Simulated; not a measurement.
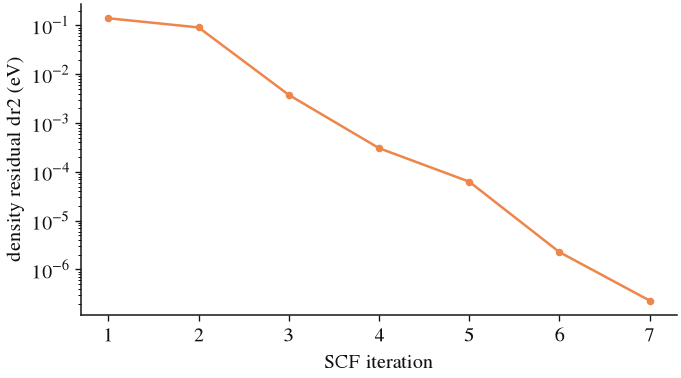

The plot shows the SCF iterations of a calculation: density residual dr2.

Ga (2 atoms in the cell), run with an electronic-structure code.

```
crystal:
  lattice:
    - [1.3643085195, -3.9720811669, 0.0]
    - [1.3643085195, 3.9720811669, 0.0]
    - [-0.1158626432, 0.0, 3.2849254291]
  atoms:
    - { symbol: Ga, position: [0.869, 0.131, 0.25] }
    - { symbol: Ga, position: [0.131, 0.869, 0.75] }
kpoints:
  mp_grid: { grid: [14, 14, 11] }
scf:
  occupations: { method: fermi_dirac, width: 0.05 }
  initial_density: { chi_scale: 0.0 }
hamiltonian:
  xc: r2scan
  pseudopotentials: { kind: paw_fr }
output:
  forces: true
  stress: true
  eigenvalues: true
  efg: { contact_densities: true }
magnetization:
  noncollinear: true
  spin_orbit: true
```

Command:
```bash
dft run input.yaml --threads 1 --pin off --max-ram 2048MiB --backend cpu --events-out ev --progress --plain --runs-dir out
```

### Did the calculation converge?

It did not finish: the time limit cut it off after 7 iterations. The residual is still falling at the last step (down to 2.3 × 10⁻⁷).

### What is the residual at the start and at the end?

It starts near 0.1 and ends near 2 × 10⁻⁷ eV.

Cost: the run behind this (2 atoms in its input) was stopped at its time limit after 4.1 min of wall time on one thread of Arm Neoverse V1, with a peak memory of 1.5 GiB. The host was shared, and the program was a development build.
